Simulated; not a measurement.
# The band structure of TiNI

A single layer of TiNI with a rectangular cell, 5.8 Å from its lowest to its highest nuclei, with a = 3.515 Å and b = 3.941 Å in the plane. These bands were taken from an r²SCAN calculation with spin–orbit coupling by the program (a plane-wave cutoff of 500 eV and 8 × 8 × 1 k-points). Zero is the top of the valence band.

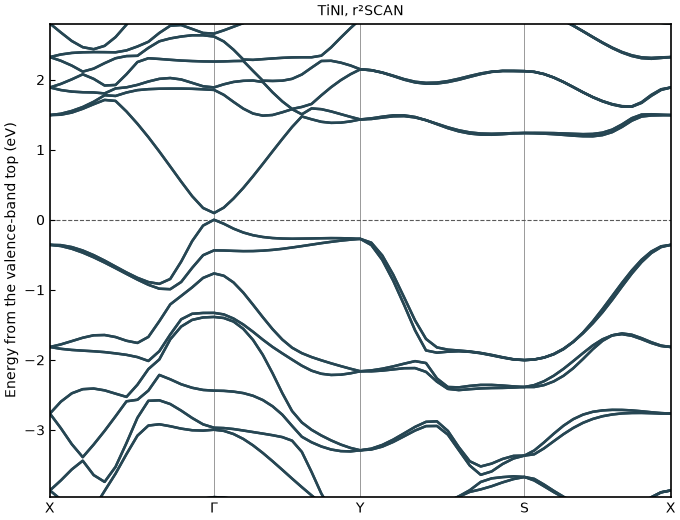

Both band edges lie at Γ on this path. The gap is 0.10 eV and direct on this path, to within 0.01 eV.

| point | highest filled (eV) | lowest empty (eV) | difference (eV) |
| --- | --- | --- | --- |
| X | −0.36 | 1.49 | 1.85 |
| Γ | 0.00 | 0.10 | 0.10 |
| Y | −0.27 | 1.43 | 1.71 |
| S | −2.00 | 1.24 | 3.24 |

Cost of the run (SCF and bands, r2SCAN, spin-orbit, TiIN, 6 atoms, k-mesh 8×8×1, cutoff 500 eV): 5.5 min of wall time on 4 threads of Intel Xeon Platinum 8375C at 2.90GHz (Ice Lake), shared host.
